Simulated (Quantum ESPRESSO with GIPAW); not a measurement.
## Solid-state NMR of Na6S2ClO8F (Sulphohalite) by GIPAW

Wanted: NMR shieldings for each site of Na6S2ClO8F (Sulphohalite).

Calculated with Quantum ESPRESSO with GIPAW 8.0dev (patched build); DFT, PBEsol, plane-wave PAW (pslibrary 1.0.0 recipes), scalar-relativistic, GIPAW; a patched development version of the program.

## (1) The structure

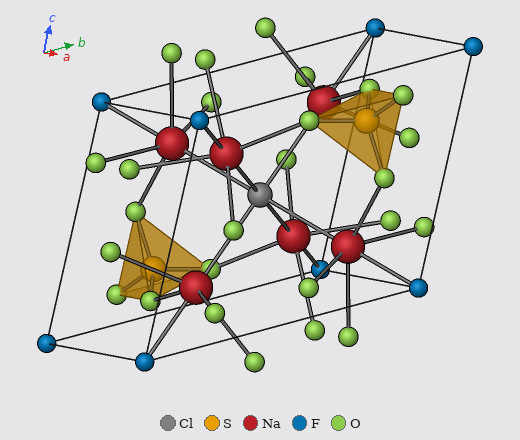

The starting structure, seen slightly off an axis (chlorine grey, sulfur orange, sodium red, fluorine blue, oxygen green). Bonds to atoms that aren't drawn are left out. Some periodic images of atoms are drawn too.

The cell is an entry of the Crystallography Open Database; it need not be the form that is stable at ambient conditions.

This structure had its atoms relaxed beforehand (DFT, PBEsol, plane-wave PAW (pslibrary 1.0.0 recipes), Quantum ESPRESSO with GIPAW), starting from the database entry, since shieldings follow bond lengths closely.

## (2) The SCF step

The shielding is a linear response of the occupied states, which this run provides. It is converged far beyond what an energy needs, since the response uses the wavefunctions themselves. No empty states are asked for: the response is solved without them. The mesh has a spacing of 0.36 Å⁻¹ at most. The PAW files were made with ld1.x from the pslibrary 1.0.0 recipes, with GIPAW reconstruction switched on (the recipe of F slightly mended, as the packaged one fails to give a sound file).

run_scf.py reads:

```python
from ase import Atoms
from ase.calculators.espresso import Espresso, EspressoProfile

atoms = Atoms(
    ['Cl', 'S', 'S', 'Na', 'Na', 'Na', 'Na', 'Na', 'Na', 'F', 'O', 'O', 'O', 'O', 'O', 'O', 'O', 'O'],
    cell=[
        [0.00000000, 5.04000000, 5.04000000],
        [5.04000000, 0.00000000, 5.04000000],
        [5.04000000, 5.04000000, 0.00000000],
    ],
    scaled_positions=[
        [0.50000000, 0.50000000, 0.50000000],
        [0.75000000, 0.75000000, 0.75000000],
        [0.25000000, 0.25000000, 0.25000000],
        [0.77738101, 0.77738101, 0.22261899],
        [0.22261899, 0.22261899, 0.77738101],
        [0.77738101, 0.22261899, 0.77738101],
        [0.22261899, 0.77738101, 0.77738101],
        [0.22261899, 0.77738101, 0.22261899],
        [0.77738101, 0.22261899, 0.22261899],
        [0.00000000, -0.00000000, -0.00000000],
        [0.83567593, 0.83567593, 0.49297220],
        [0.16432407, 0.50702780, 0.16432407],
        [0.83567593, 0.83567593, 0.83567593],
        [0.50702780, 0.16432407, 0.16432407],
        [0.83567593, 0.49297220, 0.83567593],
        [0.16432407, 0.16432407, 0.50702780],
        [0.49297220, 0.83567593, 0.83567593],
        [0.16432407, 0.16432407, 0.16432407],
    ],
    pbc=True,
)
atoms.calc = Espresso(
    profile=EspressoProfile(command='mpirun -np 4 pw.x -nk 4', pseudo_dir='./'),
    pseudopotentials={
        'Cl': 'Cl.pbesol-n-kjpaw_psl.1.0.0-gipaw.UPF',
        'S': 'S.pbesol-n-kjpaw_psl.1.0.0-gipaw.UPF',
        'Na': 'Na.pbesol-spn-kjpaw_psl.1.0.0-gipaw.UPF',
        'F': 'F.pbesol-n-kjpaw_psl.1.0.0-gipaw.UPF',
        'O': 'O.pbesol-n-kjpaw_psl.1.0.0-gipaw.UPF',
    },
    input_data={
        'control': {'calculation': 'scf', 'prefix': 'x', 'outdir': './tmp/'},
        'system': {'ecutwfc': 75, 'ecutrho': 450, 'nbnd': 64},
        'electrons': {'conv_thr': 1.0e-10, 'mixing_beta': 0.7, 'electron_maxstep': 100},
    },
    kpts=(3, 3, 3),
    koffset=(0, 0, 0),
)
print('energy', atoms.get_potential_energy(), 'eV')
```

ASE writes espresso.pwi from it and starts pw.x, whose log goes to espresso.pwo.

The run is started by

```console
> python run_scf.py
```

The program printed:

```text
Warning: card &CELL ignored
Warning: card &FCP ignored
Warning: card &RISM ignored

     using ibrav=0 with symmetry is DISCOURAGED, use correct ibrav instead

     bravais-lattice index     =            0
     lattice parameter (alat)  =      13.4693  a.u.
     unit-cell volume          =    1727.8984 (a.u.)^3
     number of atoms/cell      =           18
     number of atomic types    =            5
     number of electrons       =       128.00
     number of Kohn-Sham states=           64
     kinetic-energy cutoff     =      75.0000  Ry
     charge density cutoff     =     450.0000  Ry
     scf convergence threshold =      1.0E-10
     mixing beta               =       0.7000
     number of iterations used =            8  plain     mixing
     Exchange-correlation= SLA-PW-PSX-PSC
                           (   1   4  10   8   0   0   0)
[...]
Cl                7.00    35.45000     Cl( 1.00)
     S                 6.00    32.06000     S ( 1.00)
     Na                9.00    22.98977     Na( 1.00)
     F                 7.00    18.99840     F ( 1.00)
     O                 6.00    15.99900     O ( 1.00)

     48 Sym. Ops., with inversion, found
[...]
number of k points=     4
[...]
Dense  grid:   278361 G-vectors     FFT dimensions: (  96,  96,  96)

     Smooth grid:   151669 G-vectors     FFT dimensions: (  75,  75,  75)

     Initial potential from superposition of free atoms

     starting charge     127.9613, renormalised to     128.0000
     Starting wfcs are   78 randomized atomic wfcs

     Self-consistent Calculation

     iteration #  1     ecut=    75.00 Ry     beta= 0.70
     Davidson diagonalization with overlap
     ethr =  1.00E-02,  avg # of iterations =  2.0

     total energy              =   -1244.78546741 Ry
     estimated scf accuracy    <       4.63521802 Ry

     iteration #  2     ecut=    75.00 Ry     beta= 0.70
     Davidson diagonalization with overlap
     ethr =  3.62E-03,  avg # of iterations =  6.2

     total energy              =   -1247.22609858 Ry
     estimated scf accuracy    <       5.90777713 Ry

     iteration #  3     ecut=    75.00 Ry     beta= 0.70
     Davidson diagonalization with overlap
     ethr =  3.62E-03,  avg # of iterations =  2.0

     total energy              =   -1247.13810384 Ry
     estimated scf accuracy    <       1.48705828 Ry

[...]
total energy              =   -1247.99311848 Ry
[...]
iteration # 24     ecut=    75.00 Ry     beta= 0.70
     Davidson diagonalization with overlap
     ethr =  8.81E-13,  avg # of iterations =  2.0

     total energy              =   -1247.99311848 Ry
     estimated scf accuracy    <          2.7E-10 Ry

     iteration # 25     ecut=    75.00 Ry     beta= 0.70
     Davidson diagonalization with overlap
     ethr =  2.12E-13,  avg # of iterations =  6.2

     End of self-consistent calculation
     [one-electron energies left out]

!    total energy              =   -1247.99311848 Ry
     total all-electron energy =     -5861.101749 Ry
     estimated scf accuracy    <          3.2E-11 Ry

     The total energy is the sum of the following terms:
     one-electron contribution =    -638.60904867 Ry
     hartree contribution      =     380.60101483 Ry
     xc contribution           =    -177.13631805 Ry
     ewald contribution        =    -509.46105847 Ry
     one-center paw contrib.   =    -303.38770812 Ry

     convergence has been achieved in  25 iterations
[...]
JOB DONE.
```

Elapsed: 3.3 min, on 4 MPI ranks of Arm Neoverse V1, shared host; peak memory 2 GiB.

It converged in 25 cycles to an estimated accuracy of 3e-11 Ry, on 4 irreducible k-points.

[end of part 1 of 2]

[Banner, clock, file and message-heading lines were taken out of the pw.x and gipaw.x logs.]

[Logs are printed without paths, hosts, clocks, repeated set-up lines and the standing remarks that a program may print on its own settings, such as how far it seeks lower states.]

[Hosts, paths, dates, database ids (printed as entryN), source tags and the programs' standing remarks are cut or masked in the printed files.]

[Where no reference line passes its bar on scatter, no shift is given, so a measured shift of this compound may stand uncompared.]
